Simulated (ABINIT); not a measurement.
# CdS (Hawleyite): G0W0 in ABINIT against the wavefunction cutoff in GW, part 2 of 2

Aim: move the wavefunction cutoff in GW of a G0W0 run on CdS (Hawleyite) over a wide range.

ABINIT 10.8.3; PBE and many-body steps on it, plane waves. Known limits of the many-body steps: not at the basis limit; no spin-orbit coupling; coarse k mesh.

So far. Step 2 (Screening, 4×4×4 mesh, 93 bands, screening to 163.3 eV): Local fields lower ε∞ by 6 %. On a Γ-centred mesh this coarse the value itself is usually too large, while a short band sum pulls it down. Step 5 (23.5 Ha): The gap on the mesh goes from 1.14 eV to 2.02 eV, a correction of +0.88 eV.

**7. 35.2 Ha**

This step: G0W0 on PBE, plane waves, norm-conserving pseudopotentials.

File run.abi:

```
acell 3*1.0 Angstrom
rprim 
  -0.000000000000 2.916500000000 2.916500000000
  2.916500000000 -0.000000000000 2.916500000000
  2.916500000000 2.916500000000 -0.000000000000
ntypat 2
znucl 48 16
natom 2
typat 1 2
xred 
  0.000000000000 0.000000000000 0.000000000000
  0.250000000000 0.250000000000 0.250000000000
pp_dirpath "pseudos"
pseudos "Cd.upf, S.upf"
ecut 47
ngkpt 4 4 4
nshiftk 1
shiftk 0 0 0
kptopt 1
chksymbreak 0
istwfk *1
occopt 1
irdwfk 1
optdriver 4
nband 93
gwcalctyp 0
ecutsigx 35.2
symsigma 1
nkptgw 1
kptgw 
  0.0000000000 0.0000000000 0.0000000000
bdgw 
  11 17
ecuteps 6
irdscr 1
ppmodel 1
ecutwfn 35.2
indata_prefix "in"
outdata_prefix "out"
tmpdata_prefix "tmp"
```

Launch:

```
OMP_NUM_THREADS=1 mpirun -n 8 abinit run.abi > log
```

What it wrote:

```text
.Version 10.8.3 of ABINIT. v10.8.2 released Aug 2026.

 Symmetries : space group F-4 3 m (#216); Bravais cF (face-center cubic)
[... echo of the input left out ...]
== DATASET  1 ==================================================================
-   mpi_nproc: 8, omp_nthreads: 1 (-1 if OMP is not activated)

--- !DatasetInfo
iteration_state: {dtset: 1, }
dimensions: {natom: 2, nkpt: 8, mband: 93, nsppol: 1, nspinor: 1, nspden: 1, mpw: 3383, }
cutoff_energies: {ecut:  35.2, pawecutdg:  -1.0, }
[...]
15  10.897 -10.641  -5.798  -4.215   0.811  -0.233 -10.132   0.509  11.406
       16  10.897 -10.641  -5.798  -4.215   0.811  -0.233 -10.132   0.509  11.406
       17  10.897 -10.641  -5.798  -4.215   0.811  -0.233 -10.132   0.509  11.406

== END DATASET(S) ==============================================================
================================================================================

 -outvars: echo values of variables after computation  --------
           etotal      0.0000000000E+00
            nband          93
             nkpt           8
          spgroup         216
 [... the other variables as echoed above ...]

 Calculation completed.
```

It took 6.7 s on 8 MPI ranks of AMD EPYC 7R43, shared host; peak memory 1.3 GiB.

Numbers from this step:

```
G0W0 gap on the points computed              : 2.049 eV
starting gap on the mesh                     : 1.145 eV
k of the valence top                         : 0, 0, 0
k of the conduction bottom                   : 0, 0, 0
least direct G0W0 gap on the computed points : 2.049 eV
```

Against the run before, the gap moves by +0.024 eV.

**8. Screening, 4×4×4 mesh, 93 bands, screening to 163.3 eV**

This step: RPA screening on PBE, plane waves, norm-conserving pseudopotentials.

run.abi: that of step 7 with these lines changed.

```diff
@@ -23,16 +23,8 @@
 irdwfk 1
-optdriver 4
+optdriver 3
 nband 93
-gwcalctyp 0
-ecutsigx 35.2
-symsigma 1
-nkptgw 1
-kptgw 
-  0.0000000000 0.0000000000 0.0000000000
-bdgw 
-  11 17
 ecuteps 6
-irdscr 1
-ppmodel 1
-ecutwfn 35.2
+inclvkb 2
+awtr 1
+symchi 1
 indata_prefix "in"
```

What it wrote:

```text
.Version 10.8.3 of ABINIT. v10.8.2 released Aug 2026.

 Symmetries : space group F-4 3 m (#216); Bravais cF (face-center cubic)
[... echo of the input left out ...]
== DATASET  1 ==================================================================
-   mpi_nproc: 8, omp_nthreads: 1 (-1 if OMP is not activated)

--- !DatasetInfo
iteration_state: {dtset: 1, }
dimensions: {natom: 2, nkpt: 8, mband: 93, nsppol: 1, nspinor: 1, nspden: 1, mpw: 5180, }
cutoff_energies: {ecut:  47.0, pawecutdg:  -1.0, }
[...]
--------------------------------------------------------------------------------
[... chi0 elements left out ...]
 For q-point:  0.000010 0.000020 0.000030
  dielectric constant =  11.0649
  dielectric constant without local fields =  11.7725

  Average fulfillment of the sum rule on Im[epsilon] for q-point    1 :     58.79  [%]
[... wings left out ...]
  q-point number  2        q = ( 0.250000, 0.000000, 0.000000) [r.l.u.]
--------------------------------------------------------------------------------
[... chi0 elements left out ...]
  Average fulfillment of the sum rule on Im[epsilon] for q-point    2 :     72.29  [%]

 [... 6 further q-points ...]
```

The job ended after 25 s (8 MPI ranks; peak memory 2 GiB; 3.3 min of CPU time).

Numbers from this step:

```
ε∞ with local fields, on this mesh, along the program's q direction : 11.06
the same without local fields                                       : 11.77
plasma frequency                                                    : 26.88 eV
plane waves in the screening matrix                                 : 259
```

**9. 47 Ha**

This step: G0W0 on PBE, plane waves, norm-conserving pseudopotentials.

run.abi: that of step 8 with these lines changed.

```diff
@@ -23,8 +23,15 @@
 irdwfk 1
-optdriver 3
+optdriver 4
 nband 93
+gwcalctyp 0
+ecutsigx 47
+symsigma 1
+nkptgw 1
+kptgw 
+  0.0000000000 0.0000000000 0.0000000000
+bdgw 
+  11 17
 ecuteps 6
-inclvkb 2
-awtr 1
-symchi 1
+irdscr 1
+ppmodel 1
 indata_prefix "in"
```

What it wrote:

```text
.Version 10.8.3 of ABINIT. v10.8.2 released Aug 2026.

 Symmetries : space group F-4 3 m (#216); Bravais cF (face-center cubic)
[... echo of the input left out ...]
== DATASET  1 ==================================================================
-   mpi_nproc: 8, omp_nthreads: 1 (-1 if OMP is not activated)

--- !DatasetInfo
iteration_state: {dtset: 1, }
dimensions: {natom: 2, nkpt: 8, mband: 93, nsppol: 1, nspinor: 1, nspden: 1, mpw: 5180, }
cutoff_energies: {ecut:  47.0, pawecutdg:  -1.0, }
[...]
15  10.897 -10.642  -5.801  -4.215   0.811  -0.233 -10.134   0.508  11.405
       16  10.897 -10.642  -5.801  -4.215   0.811  -0.233 -10.134   0.508  11.405
       17  10.897 -10.642  -5.801  -4.215   0.811  -0.233 -10.134   0.508  11.405

== END DATASET(S) ==============================================================
================================================================================

 -outvars: echo values of variables after computation  --------
           etotal      0.0000000000E+00
            nband          93
             nkpt           8
          spgroup         216
 [... the other variables as echoed above ...]

 Calculation completed.
```

It took 6.4 s on 8 MPI ranks; peak memory 1.7 GiB.

Numbers from this step:

- G0W0 gap on the points computed: 2.052 eV
- starting gap on the mesh: 1.145 eV
- k of the valence top: 0, 0, 0
- k of the conduction bottom: 0, 0, 0
- least direct G0W0 gap on the computed points: 2.052 eV

Against the run before, the gap moves by +0.003 eV.

**10. Side by side**

Times are wall times on 8 MPI ranks of AMD EPYC 7R43, shared host, good to a factor of about two. A run's time includes the screening step that it read.

| run | mesh | bands | screening cutoff (eV) | DFT gap (eV) | gap on the mesh (eV) | direct (eV) | ε∞ used | time |
| --- | --- | --- | --- | --- | --- | --- | --- | --- |
| 14.1 Ha | 4×4×4 | 93 | 163.3 | 1.145 | 1.891 | 1.891 | 11.21 | 17 s |
| 23.5 Ha | 4×4×4 | 93 | 163.3 | 1.145 | 2.025 | 2.025 | 11.09 | 17 s |
| 35.2 Ha | 4×4×4 | 93 | 163.3 | 1.145 | 2.049 | 2.049 | 11.07 | 23 s |
| 47 Ha | 4×4×4 | 93 | 163.3 | 1.145 | 2.052 | 2.052 | 11.06 | 32 s |

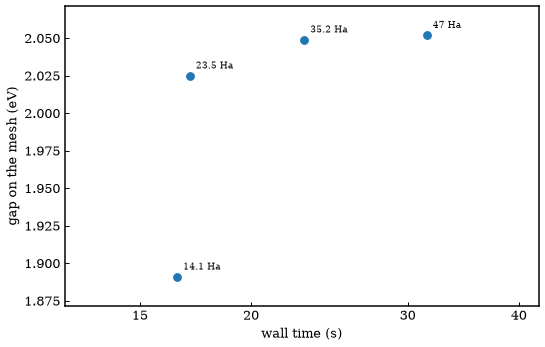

Result against wall time.

**11. Results**

```yaml
14p1_ha: 1.891 eV
23p5_ha: 2.025 eV
35p2_ha: 2.049 eV
47_ha: 2.052 eV
known_limits: not at the basis limit; no spin-orbit coupling; coarse k mesh
```

The setting moved: wavefunction cutoff in GW. From 14.1 Ha to 47 Ha the gap moves by +0.16 eV. It holds to 0.03 eV from 23.5 Ha on. Bands and screening cutoff are coupled, so a series along one setting does not show full convergence. The exchange cutoff follows the wavefunction cutoff here. Bands and cutoff are finite, so the gap is not at the basis limit. The miss can reach some tenths of an eV and take either sign; the mesh is an error of its own. In the G0W0 runs levels were corrected at 1 k point alone, so a gap called «on the mesh» is the least over those, and an edge elsewhere would be missed. The 4×4×4 mesh is coarse for this cell, which bears on the long-range parts of exchange and screening. The many-body steps are scalar-relativistic: spin-orbit coupling is not in them.

[Paths, hosts, dates, memory and timing lines, banners, echoed tables and standing remarks are left out of the program output.]

[Logs are printed without paths, hosts, clocks, repeated set-up lines and the standing remarks that a program may print on its own settings, such as how far it seeks lower states.]

[Runs of the session that timed out or met a known fault of the program may be left out.]

[Hosts, paths, dates, database ids (printed as entryN), source tags and the programs' standing remarks are cut or masked in the printed files.]

[G0W0 gaps are taken among the corrected bands and points alone; a level outside them can change the order at an edge.]

[Where the unnamed code stands beside ABINIT at settings called matched, ABINIT's density can come from a denser mesh and the files from another edition; pairs whose starting gaps differed by over 0.03 eV were left out, so agreement reads better than it is.]
